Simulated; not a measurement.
**Charge state +1 of Tl_Zn in ZnS (F-43m)**

Wanted: the geometry of Tl_Zn at charge +1 in ZnS (F-43m), and the states that it brings. We take a cell of 54 host atoms with 1 Zn taken out and 1 Tl put in.

Main program and level: unnamed code; plane-wave PAW DFT, r2SCAN; relaxation and single points of a defect supercell at fixed charge in a uniform background.

### 1. Starting point

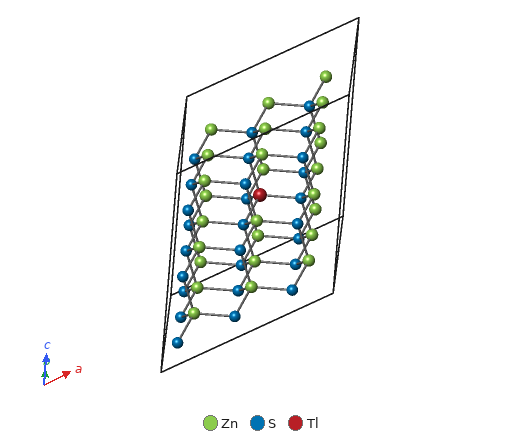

The cell as given, slightly off an axis (zinc green, sulfur blue, thallium red).

The cell holds 54 atoms: 26 Zn, 27 S and 1 Tl. Cell: a = 11.435 Å, b = 11.435 Å, c = 11.435 Å, α = 60.0°, β = 60.0°, γ = 60.0°. It derives from ZnS (space group F-43m). Nearest the centre at fractional (0.667, 0.333, 0.667): Tl47 at 0.00 Å, S22 at 2.33 Å, S40 at 2.33 Å, S24 at 2.33 Å, S28 at 2.33 Å, Zn43 at 3.81 Å, Zn35 at 3.81 Å, Zn11 at 3.81 Å. The cell carries charge +1.

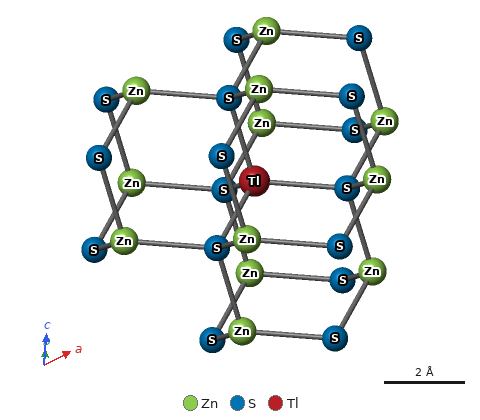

The atoms within 5 Å of the centre.

Known beforehand: the electronic dielectric constant, 6.09, and the static one, 9.21, computed on the host (DFPT, PBEsol, on the r2SCAN cell), and a cell off the functional's own equilibrium shifts the ionic part.

The cell's shortest repeat is 11.4 Å.

Spin is on, and the cell's moment is fixed at 2 μB.

### 2. Relaxation, r2SCAN

Each atom starts 0.05 Å or so off its site in a random direction: a symmetric start keeps its symmetry, and would miss off-centre moves and Jahn–Teller distortions. Forces are taken at one point at (¼, ¼, ¼). The cell holds 1 electron fewer than the neutral one, with a uniform background that keeps it neutral on the whole. The moment is locked at 2 μB to get this spin state; other moments, where tried, are runs of their own.

Contents of qp1_M2.relax/input.yaml:

```yaml
crystal:
  lattice:
    - [0.0, 8.08548368, 8.08548368]
    - [8.08548368, 0.0, 8.08548368]
    - [8.08548368, 8.08548368, 0.0]
  atoms:
    - { symbol: Zn, position: [0.0, 0.0, 0.0] }
    - { symbol: S, position: [0.25, 0.25, 0.25] }
    - { symbol: Zn, position: [0.0, 0.0, 0.33333333] }
    - { symbol: S, position: [0.25, 0.25, 0.58333333] }
    - { symbol: Zn, position: [0.0, 0.0, 0.66666667] }
    - { symbol: S, position: [0.25, 0.25, 0.91666667] }
    - { symbol: Zn, position: [0.0, 0.33333333, 0.0] }
    - { symbol: S, position: [0.25, 0.58333333, 0.25] }
    - { symbol: Zn, position: [0.0, 0.33333333, 0.33333333] }
    - { symbol: S, position: [0.25, 0.58333333, 0.58333333] }
    - { symbol: Zn, position: [0.0, 0.33333333, 0.66666667] }
    - { symbol: S, position: [0.25, 0.58333333, 0.91666667] }
    - { symbol: Zn, position: [0.0, 0.66666667, 0.0] }
    - { symbol: S, position: [0.25, 0.91666667, 0.25] }
    - { symbol: Zn, position: [0.0, 0.66666667, 0.33333333] }
    - { symbol: S, position: [0.25, 0.91666667, 0.58333333] }
    - { symbol: Zn, position: [0.0, 0.66666667, 0.66666667] }
    - { symbol: S, position: [0.25, 0.91666667, 0.91666667] }
    - { symbol: Zn, position: [0.33333333, 0.0, 0.0] }
    - { symbol: S, position: [0.58333333, 0.25, 0.25] }
    - { symbol: Zn, position: [0.33333333, 0.0, 0.33333333] }
    - { symbol: S, position: [0.58333333, 0.25, 0.58333333] }
    - { symbol: Zn, position: [0.33333333, 0.0, 0.66666667] }
    - { symbol: S, position: [0.58333333, 0.25, 0.91666667] }
    - { symbol: Zn, position: [0.33333333, 0.33333333, 0.0] }
    - { symbol: S, position: [0.58333333, 0.58333333, 0.25] }
    - { symbol: Zn, position: [0.33333333, 0.33333333, 0.33333333] }
    - { symbol: S, position: [0.58333333, 0.58333333, 0.58333333] }
    - { symbol: Zn, position: [0.33333333, 0.33333333, 0.66666667] }
    - { symbol: S, position: [0.58333333, 0.58333333, 0.91666667] }
    - { symbol: Zn, position: [0.33333333, 0.66666667, 0.0] }
    - { symbol: S, position: [0.58333333, 0.91666667, 0.25] }
    - { symbol: Zn, position: [0.33333333, 0.66666667, 0.33333333] }
    - { symbol: S, position: [0.58333333, 0.91666667, 0.58333333] }
    - { symbol: Zn, position: [0.33333333, 0.66666667, 0.66666667] }
    - { symbol: S, position: [0.58333333, 0.91666667, 0.91666667] }
    - { symbol: Zn, position: [0.66666667, 0.0, 0.0] }
    - { symbol: S, position: [0.91666667, 0.25, 0.25] }
    - { symbol: Zn, position: [0.66666667, 0.0, 0.33333333] }
    - { symbol: S, position: [0.91666667, 0.25, 0.58333333] }
    - { symbol: Zn, position: [0.66666667, 0.0, 0.66666667] }
    - { symbol: S, position: [0.91666667, 0.25, 0.91666667] }
    - { symbol: Zn, position: [0.66666667, 0.33333333, 0.0] }
    - { symbol: S, position: [0.91666667, 0.58333333, 0.25] }
    - { symbol: Zn, position: [0.66666667, 0.33333333, 0.33333333] }
    - { symbol: S, position: [0.91666667, 0.58333333, 0.58333333] }
    - { symbol: Tl, position: [0.66666667, 0.33333333, 0.66666667] }
    - { symbol: S, position: [0.91666667, 0.58333333, 0.91666667] }
    - { symbol: Zn, position: [0.66666667, 0.66666667, 0.0] }
    - { symbol: S, position: [0.91666667, 0.91666667, 0.25] }
    - { symbol: Zn, position: [0.66666667, 0.66666667, 0.33333333] }
    - { symbol: S, position: [0.91666667, 0.91666667, 0.58333333] }
    - { symbol: Zn, position: [0.66666667, 0.66666667, 0.66666667] }
    - { symbol: S, position: [0.91666667, 0.91666667, 0.91666667] }
  host:
    repeats: [3, 3, 3]
    atoms:
      - { symbol: Zn, position: [0.0, 0.0, 0.0] }
      - { symbol: S, position: [0.75, 0.75, 0.75] }
total_charge: 1
basis:
  ecutwfc: 500
  xc_grid: 2
hamiltonian:
  xc: r2scan
  pseudopotentials: { kind: paw, paw: { folder: soft_1 } }
kpoints:
  mp_grid: { grid: [1, 1, 1], shift: [0.25, 0.25, 0.25] }
magnetization:
  spin_polarized: true
  initial_magnetization: 2
  spin_locking: { lock_magnetization: hard }
scf:
  occupations: { method: fixed }
  max_iter: 60
output:
  forces: true
  charged_corrections:
    epsilon: 6.09
    static_epsilon: 9.21
    defect_position: [0.666667, 0.333333, 0.666667]
relax:
  f_tol: 0.02
  max_steps: 80
  random_displacement: { amplitude: 0.05, seed: 2331 }
checkpoint:
  write: "../qp1_M2.relax.run"
  compress: false
  write_wavefunctions: true
  write_every: 100000
```

The run is started by

```sh
$ dft run input.yaml --threads 4 --pin off --max-ram 15073MiB --backend cpu --events-out ev --progress --plain --runs-dir out
```

Numbers of over 12 decimals in the logs are rounded to 6 here.

Log:

```text
[... repeated set-up lines and file paths are left out, and long positions are rounded to six places ...]
Warning: This run holds its total moment fixed (magnetization.spin_locking.lock_magnetization: hard) and mixes its density by anderson or broyden (scf.mixing.algorithm, typed or taken by auto). [...]
Engine: dft, aarch64-unknown-linux-gnu
Pseudopotentials: kind: paw
Pseudopotential: Zn, paw, valence charge 12, recommended cutoff 500 eV (meta_gga), soft_1/Zn.paw
Pseudopotential: S, paw, valence charge 6, recommended cutoff 500 eV (meta_gga), soft_1/S.paw
Pseudopotential: Tl, paw, valence charge 13, recommended cutoff 500 eV (meta_gga), soft_1/Tl.paw
Functional definition: r2SCAN
  parameter k0 = 0.174
  parameter k1 = 0.065
  parameter a1 = 4.9479
  exchange = r2scan_x(k0 = k0, k1 = k1, a1 = a1)
  correlation = r2scan_c
Crystal: 54 atoms, lattice volume = 1057.178 Å³
Basis set: ecut = 500 eV, 26813 PW (Γ), exchange–correlation on 180×180×180 points (8 copies of the dense FFT grid, shifted against one another)
Bands: 298, of which v1, the nominal top of the filled ones, is band 243 counted from 1 (242 counted from 0)
Symmetry: 1 space group operations
k-points: 1
Non-local potential: Zn, projectors of the file, l = 0: 2, l = 1: 2, l = 2: 3, l = 3: 1
Non-local potential: S, projectors of the file, l = 0: 2, l = 1: 2, l = 2: 1
Non-local potential: Tl, projectors of the file, l = 0: 2, l = 1: 2, l = 2: 2, l = 3: 1
PAW form: soft (Blöchl's): semilocal exchange-correlation on the pseudo side does not see the compensation charge
PAW frozen core: Zn, regenerated for the run's functional (the file was generated under x = pbe(κ = 0.804, μ = 0.219515), c = pbe(β = 0.066725))
PAW frozen core: S, regenerated for the run's functional (the file was generated under x = pbe(κ = 0.804, μ = 0.219515), c = pbe(β = 0.066725))
PAW frozen core: Tl, regenerated for the run's functional (the file was generated under x = pbe(κ = 0.804, μ = 0.219515), c = pbe(β = 0.066725))
PAW one-centre angular grid: Zn, 590 points (default); XC on 160 Gauss nodes
PAW one-centre angular grid: S, 302 points (default); XC on 160 Gauss nodes
PAW one-centre angular grid: Tl, 590 points (default); XC on 160 Gauss nodes
Initial density: superposition of atomic densities (chi_scale 0.1, normalization cell, long waves kept (reshape's long-wave potential 0.06 eV rms))
Starting moments: Σ|m| = 2 μB on 54 of 54 sites
Initial wavefunctions: pseudopotential atomic-orbital guess
Functional: x = r2scan, c = r2scan; τ floored in thin density (d = 2e-4 eV/Å³)
SCF iter   1: F=—  HF=-122438.984853 eV  |F-HF|=—  |Δ(HF+E_count)|=         —  Δρ=3.15e-2 (↑2.80e-2 ↓3.15e-2)  dr2=2.02e1  dr2_τ=1.05e-1  dr2_m=6.84e-2  M=2.000 μB ∫|m|=2.012 μB  β_m=1.20  ethr=3.10e-3  ⟨swp⟩=5.0  Hψ=2188  notcnv=0  defer=98
preconditioner: auto → Resta (q_TF=auto, 2.397 Å⁻¹)  ε∞=5.3  [insulator: Δε(μ)=0.035 eV  Ē_g=12.094 eV  n_scr=258 (ndim 8)  ℏωp=25.2 eV  f_vac=0.000  ε∞_Penn≈5.3]
spin=Collinear: Resta preconditioning applied to the charge; magnetization (m = ρ↑ − ρ↓) channel mixes plain (no charge-response kernel on spin).
SCF iter   2: F=—  HF=-122436.331091 eV  |F-HF|=—  |Δ(HF+E_count)|=    2.65e0  Δρ=1.67e-2 (↑1.67e-2 ↓1.61e-2)  dr2=7.31e0  dr2_τ=1.34e-2  dr2_m=2.51e-3  M=2.000 μB ∫|m|=2.118 μB  β_m=1.20  ethr=3.10e-3  ⟨swp⟩=2.0  Hψ=966  notcnv=0  defer=103  κ⁻¹=1.0e0(r=1)
SCF iter   3: F=—  HF=-122435.979048 eV  |F-HF|=—  |Δ(HF+E_count)|=   3.52e-1  Δρ=6.02e-3 (↑5.86e-3 ↓6.02e-3)  dr2=1.34e0  dr2_τ=3.26e-3  dr2_m=4.76e-3  M=2.000 μB ∫|m|=2.145 μB  β_m=1.20  ethr=1.50e-3  ⟨swp⟩=2.0  Hψ=921  notcnv=0  defer=105  κ⁻¹=3.5e-2(r=2)
SCF iter   4: F=—  HF=-122435.946578 eV  |F-HF|=—  |Δ(HF+E_count)|=   3.25e-2  Δρ=2.57e-3 (↑2.19e-3 ↓2.57e-3)  dr2=2.00e-1  dr2_τ=8.17e-4  dr2_m=3.90e-3  M=2.000 μB ∫|m|=2.093 μB  β_m=1.20  ethr=2.77e-4  ⟨swp⟩=2.0  Hψ=1036  notcnv=0  defer=106  κ⁻¹=1.4e-2(r=3)
SCF iter   5: F=—  HF=-122436.022983 eV  |F-HF|=—  |Δ(HF+E_count)|=   7.64e-2  Δρ=1.68e-3 (↑1.68e-3 ↓1.55e-3)  dr2=6.82e-2  dr2_τ=2.79e-4  dr2_m=2.31e-4  M=2.000 μB ∫|m|=2.093 μB  β_m=1.20  ethr=4.11e-5  ⟨swp⟩=3.0  Hψ=985  notcnv=0  defer=106  κ⁻¹=3.3e-3(r=4)
SCF iter   6: F=—  HF=-122436.032739 eV  |F-HF|=—  |Δ(HF+E_count)|=   9.76e-3  Δρ=8.10e-4 (↑6.96e-4 ↓8.10e-4)  dr2=1.58e-2  dr2_τ=4.80e-5  dr2_m=1.05e-4  M=2.000 μB ∫|m|=2.106 μB  β_m=1.20  ethr=1.40e-5  ⟨swp⟩=2.5  Hψ=960  notcnv=0  defer=106  κ⁻¹=4.3e-4(r=5)
SCF iter   7: F=—  HF=-122436.030938 eV  |F-HF|=—  |Δ(HF+E_count)|=   1.80e-3  Δρ=4.09e-4 (↑4.09e-4 ↓3.92e-4)  dr2=4.45e-3  dr2_τ=1.95e-5  dr2_m=1.49e-5  M=2.000 μB ∫|m|=2.107 μB  β_m=1.20  ethr=3.25e-6  ⟨swp⟩=2.0  Hψ=577  notcnv=0  defer=106  κ⁻¹=1.8e-4(r=6)
SCF iter   8: F=—  HF=-122436.031093 eV  |F-HF|=—  |Δ(HF+E_count)|=   1.55e-4  Δρ=1.61e-4 (↑1.50e-4 ↓1.61e-4)  dr2=5.73e-4  dr2_τ=2.96e-6  dr2_m=5.00e-6  M=2.000 μB ∫|m|=2.107 μB  β_m=1.20  ethr=9.17e-7  ⟨swp⟩=2.0  Hψ=1010  notcnv=0  defer=106  κ⁻¹=1.0e-5(r=7)
SCF iter   9: F=—  HF=-122436.031929 eV  |F-HF|=—  |Δ(HF+E_count)|=   8.37e-4  Δρ=1.31e-4 (↑1.31e-4 ↓1.28e-4)  dr2=3.53e-4  dr2_τ=1.54e-6  dr2_m=6.95e-7  M=2.000 μB ∫|m|=2.107 μB  β_m=1.20  ethr=1.18e-7  ⟨swp⟩=2.0  Hψ=978  notcnv=0  defer=106  κ⁻¹=4.6e-6(r=8)
SCF iter  10: F=—  HF=-122436.032147 eV  |F-HF|=—  |Δ(HF+E_count)|=   2.18e-4  Δρ=4.86e-5 (↑4.50e-5 ↓4.86e-5)  dr2=6.74e-5  dr2_τ=1.92e-7  dr2_m=2.14e-6  M=2.000 μB ∫|m|=2.106 μB  β_m=1.20  ethr=7.27e-8  ⟨swp⟩=2.0  Hψ=875  notcnv=0  defer=106  κ⁻¹=2.6e-6(r=8)
SCF iter  11: F=—  HF=-122436.032112 eV  |F-HF|=—  |Δ(HF+E_count)|=   3.49e-5  Δρ=4.12e-5 (↑3.00e-5 ↓4.12e-5)  dr2=4.18e-5  dr2_τ=1.04e-7  dr2_m=1.34e-6  M=2.000 μB ∫|m|=2.106 μB  β_m=1.20  ethr=1.39e-8  ⟨swp⟩=2.0  Hψ=920  notcnv=0  defer=106  κ⁻¹=3.5e-6(r=8)
SCF iter  12: F=—  HF=-122436.032094 eV  |F-HF|=—  |Δ(HF+E_count)|=   1.76e-5  Δρ=3.28e-5 (↑2.31e-5 ↓3.28e-5)  dr2=2.65e-5  dr2_τ=4.09e-8  dr2_m=6.00e-7  M=2.000 μB ∫|m|=2.106 μB  β_m=1.20  ethr=8.61e-9  ⟨swp⟩=2.0  Hψ=971  notcnv=0  defer=106  κ⁻¹=3.5e-6(r=8)
SCF iter  13: F=—  HF=-122436.032084 eV  |F-HF|=—  |Δ(HF+E_count)|=   1.01e-5  Δρ=1.43e-5 (↑1.43e-5 ↓1.07e-5)  dr2=4.76e-6  dr2_τ=2.11e-8  dr2_m=3.01e-7  M=2.000 μB ∫|m|=2.106 μB  β_m=1.20  ethr=2.06e-9  ⟨swp⟩=3.0  Hψ=2141  notcnv=0  κ⁻¹=5.7e-6(r=8)
SCF iter  14: F=—  HF=-122436.032083 eV  |F-HF|=—  |Δ(HF+E_count)|=   9.79e-7  Δρ=1.02e-5 (↑4.37e-6 ↓1.02e-5)  dr2=1.12e-6  dr2_τ=9.32e-9  dr2_m=3.56e-7  M=2.000 μB ∫|m|=2.106 μB  β_m=1.20  ethr=9.78e-10  ⟨swp⟩=3.0  Hψ=1576  notcnv=0  κ⁻¹=3.4e-5(r=8)
[...]
relax step   7: F+E_penalty+E_count = -122438.35489011 eV  Δ(F+E_penalty+E_count) = -1.653e-3 eV  max|allowed force component| = 7.531e-3 eV/Å  Δτ_max = 0.0195 Å  (12 SCF iters, dr2 threshold 6.33e-7 eV, accepted)
iter 1 solved again at ethr=5.68e-12 eV; its pass at ethr=3.10e-3 eV (dr2=2.76e-8 eV) is discarded
SCF iter   1: F=—  HF=-122438.354890 eV  |F-HF|=—  |Δ(HF+E_count)|=         —  Δρ=1.22e-6 (↑6.63e-7 ↓1.22e-6)  dr2=2.74e-8  dr2_τ=1.92e-10  dr2_m=2.45e-9  M=2.000 μB ∫|m|=2.273 μB  β_m=1.20  ethr=5.68e-12  ⟨swp⟩=1.0  Hψ=1518  notcnv=0  defer=100
SCF iter   2: F=—  HF=-122438.354890 eV  |F-HF|=—  |Δ(HF+E_count)|=   4.18e-9  Δρ=1.26e-6 (↑6.12e-7 ↓1.26e-6)  dr2=3.15e-8  dr2_τ=6.91e-11  dr2_m=1.49e-9  M=2.000 μB ∫|m|=2.273 μB  β_m=1.20  ethr=5.64e-12  ⟨swp⟩=1.0  Hψ=1586  notcnv=0  κ⁻¹=1.0e0(r=1)
SCF iter   3: F=—  HF=-122438.354890 eV  |F-HF|=—  |Δ(HF+E_count)|=  1.46e-11  Δρ=1.25e-6 (↑6.13e-7 ↓1.25e-6)  dr2=3.16e-8  dr2_τ=6.87e-11  dr2_m=1.47e-9  M=2.000 μB ∫|m|=2.273 μB  β_m=1.20  ethr=5.64e-12  ⟨swp⟩=1.0  Hψ=604  notcnv=0  κ⁻¹=3.4e-5(r=2)
SCF iter   4: F=—  HF=-122438.354890 eV  |F-HF|=—  |Δ(HF+E_count)|=  3.64e-10  Δρ=9.83e-7 (↑5.29e-7 ↓9.83e-7)  dr2=1.98e-8  dr2_τ=5.27e-11  dr2_m=9.89e-10  M=2.000 μB ∫|m|=2.273 μB  β_m=1.20  ethr=5.64e-12  ⟨swp⟩=2.0  Hψ=1089  notcnv=0  κ⁻¹=2.7e-5(r=3)
SCF iter   5: F=-122438.354890 eV  HF=-122438.354890 eV  |F-HF|=3.59e-9  |Δ(HF+E_count)|=   2.91e-9  Δρ=4.44e-7 (↑2.13e-7 ↓4.44e-7)  dr2=5.01e-9  dr2_τ=3.01e-11  dr2_m=2.63e-10  M=2.000 μB ∫|m|=2.273 μB  ethr=4.08e-12  ⟨swp⟩=3.5  Hψ=1556  notcnv=0
SCF 8 converged in 5 iterations: F = -122438.354890 eV  dr2 = 5.01e-9
relax step   8: F+E_penalty+E_count = -122438.35489012 eV  Δ(F+E_penalty+E_count) = -7.276e-9 eV  max|allowed force component| = 7.523e-3 eV/Å  Δτ_max = 0.0000 Å  (5 SCF iters, accepted)
NSCF: frozen V_eff on 1 k-points
the band table was solved once a step of the walk had ended and its energy, with any forces and stress, was formed, with the checks that follow a solve (2619 applications of the Hamiltonian). They found nothing against the state; [...]
iter 1 solved again at ethr=1.07e-12 eV; its pass at ethr=3.10e-3 eV (dr2=5.22e-9 eV) is discarded
SCF iter   1: F=—  HF=-122438.354890 eV  |F-HF|=—  |Δ(HF+E_count)|=         —  Δρ=4.41e-7 (↑2.15e-7 ↓4.41e-7)  dr2=5.04e-9  dr2_τ=3.05e-11  dr2_m=2.55e-10  M=2.000 μB ∫|m|=2.273 μB  β_m=1.20  ethr=1.07e-12  ⟨swp⟩=2.0  Hψ=2140  notcnv=0
SCF iter   2: F=-122438.354890 eV  HF=-122438.354890 eV  |F-HF|=2.12e-9  |Δ(HF+E_count)|=  9.90e-10  Δρ=4.17e-7 (↑2.19e-7 ↓4.17e-7)  dr2=4.59e-9  dr2_τ=7.23e-12  dr2_m=1.28e-10  M=2.000 μB ∫|m|=2.273 μB  ethr=1.04e-12  ⟨swp⟩=2.0  Hψ=1090  notcnv=0
SCF 9 converged in 2 iterations: F = -122438.354890 eV  dr2 = 4.59e-9
NSCF: frozen V_eff on 1 k-points
the band table was solved once a step of the walk had ended and its energy, with any forces and stress, was formed, with the checks that follow a solve (1811 applications of the Hamiltonian). They found nothing against the state; [...]
SCF converged after 2 iterations
Stability not checked: this state was not tested for a lower state beside it, because the mixer in use, unlike msr1, does not test its closes by its own steps (another_mixer; see scf.mixing.algorithm and scf.lower_state_search)
Magnetization: 2.0000 μB (244.0000 up, 242.0000 down)
Absolute magnetization: 2.2595 μB (∫|ρ↑−ρ↓|, with the PAW one-centre terms)
Spin contamination: 0.0043 ħ² per cell (⟨S²⟩ above its minimum at these occupations)
Per-site moments (μB) at R_I (Å): [(0.00343925, 0.959843), (0.050329, 0.954005), (0.00307572, 0.958742), [... 51 left out ...]
Free energy (F): -122438.354890 eV
Harris-Foulkes:  -122438.354890 eV  (|F-HF|=2.12e-9)
Internal energy: -122438.354890 eV  (E = F + TS)
E sigma→0 (E₀):  -122438.354890 eV
Fermi energy:    6.547092 (↑ 7.306658, ↓ 5.752260) eV
--- Per-component energies (eV) ---
  E_band       = -9.238684
  E_kinetic    = 6926.442486
  E_local      = -60017.938377  (includes V_loc(G=0)·N_el)
  E_nonlocal   = 22722.911808
  E_hartree    = 22948.730479
  E_xc         = -4255.749175
  E_vxc        = -3869.193741  (∫ρ·V_xc dr)
  E_paw        = -76694.078605  (= ΣΔE_a)
  E_vpaw       = -11859.547233  (= ΣTr[D̂ρ^β])
  E_aug_tail   = 0.001793  (compensation charges beyond the density's cutoff)
  E_vtau       = 190.623647  (kinetic-family band-sum trace: ∫τ·v_τ [+ j·A + Jᵃ·Aᵃ] dr)
  E_ewald      = -34062.003113
  E_core_change = -6.672186  (= ΣΔE_core)
  E_smearing   = -0.000000  (= −TS)
  E_closure    = -0.000000  (closes the sum)
  E_deformation_potential = 12.126399  (in the stress; not in F)
  Σ components = -122438.354890   (vs F -122438.354890, Δ=0.00e0)
--- Forces (eV/Å), atoms counted from 1 ---
  atom   1  Zn    -0.00074442    -0.00247138    -0.00069619
  atom   2  S      0.00311471    -0.00023284     0.00176558
  [... 8 atoms left out ...]
  atom  11  Zn    -0.00460271    -0.00248767    -0.00216792
  [... 10 atoms left out ...]
  atom  22  S     -0.00382283     0.00050733    -0.00390171
  [... 1 atom left out ...]
  atom  24  S     -0.00351877     0.00104230     0.00289583
  atom  25  Zn    -0.00212212    -0.00062147     0.00019094
  [... 2 atoms left out ...]
  atom  28  S      0.00236467     0.00079594     0.00345282
  [... 6 atoms left out ...]
  atom  35  Zn    -0.00428611     0.00025330     0.00167047
  [... 4 atoms left out ...]
  atom  40  S      0.00224684     0.00141432    -0.00232663
  [... 2 atoms left out ...]
  atom  43  Zn    -0.00266956    -0.00266964    -0.00387151
  [... 3 atoms left out ...]
  atom  47  Tl     0.00136488     0.00745389     0.00055897
  [... 5 atoms left out ...]
  atom  53  Zn    -0.00289801    -0.00588335    -0.00234366
  [... 1 atom left out ...]
  max |Σ_I F_I| component: 2.01e-3 eV/Å
--- Charged-cell corrections in eV (Makov–Payne, q = +1.000 e, ε = 9.210) ---
  F (periodic)     = -122438.354890  (uncorrected; the corrections below are reported, never added to it)
  E_corr1          = +0.221642  (monopole, q²α_M/2εL)
  F Makov-Payne    = -122438.133248  (F + E_corr1; no measured alignment; for a localised charge, not one spread in a band: unchecked)
  no potential alignment in this run, which stands beside a crystal: run the host's input off dft write-host-input, and read the two finished runs by dft place-levels (neither reads a slab, a wire or a sheet, whose cell leaves a vacuum)
--- Band table (eV) ---
  k-point 0 ↑: bands = ["-7.9791", "-7.5990", "-7.4222", "-7.4143", [... 290 left out ...] "12.9963", "13.0432", "13.0485", "13.1108"]
  k-point 0 ↓: bands = ["-7.9177", "-7.5321", "-7.3384", "-7.3383", [... 290 left out ...] "13.0277", "13.0717", "13.0753", "13.1474"]
--- Relaxed structure (8 steps of the walk, 8 accepted, 0 SCFs on fresh bases) ---
  F+E_penalty+E_count = -122438.35489012 eV   max|allowed force component| = 7.523e-3 eV/Å
  atoms:
    - { symbol: Zn, position: [0.000643, -7.44740869426731e-5, -0.000410] }
    - { symbol: S, position: [0.252136, 0.249129, 0.250755] }
    [... 8 atoms left out ...]
    - { symbol: Zn, position: [0.004154, 0.334966, 0.667151] }
    [... 10 atoms left out ...]
    - { symbol: S, position: [0.571934, 0.237863, 0.570849] }
    [... 1 atom left out ...]
    - { symbol: S, position: [0.572724, 0.238777, 0.950924] }
    - { symbol: Zn, position: [0.327802, 0.334912, 0.003148] }
    [... 2 atoms left out ...]
    - { symbol: S, position: [0.575115, 0.610698, 0.574029] }
    [... 6 atoms left out ...]
    - { symbol: Zn, position: [0.329099, 0.669733, 0.666981] }
    [... 4 atoms left out ...]
    - { symbol: S, position: [0.953076, 0.238442, 0.571313] }
    [... 2 atoms left out ...]
    - { symbol: Zn, position: [0.668108, 0.334949, 0.002935] }
    [... 3 atoms left out ...]
    - { symbol: Tl, position: [0.667950, 0.328243, 0.666179] }
    [... 5 atoms left out ...]
    - { symbol: Zn, position: [0.668228, 0.668734, 0.667286] }
    [... 1 atom left out ...]
```

Wall time 13 min (4 threads of Arm Neoverse V1, shared host); peak memory 5 GiB.

(Part 1 of 2 ends here.)

[Logs are printed without paths, hosts, clocks, repeated set-up lines and the standing remarks that a program may print on its own settings, such as how far it seeks lower states.]

[Hosts, paths, dates, database ids (printed as entryN), source tags and the programs' standing remarks are cut or masked in the printed files.]

[A defect's name tells the site on which it was built; relaxed atoms can leave that site.]

[For some hosts the program warned that the k-mesh of the response run may be too coarse for force constants and the static dielectric constant; such warnings are not shown here.]
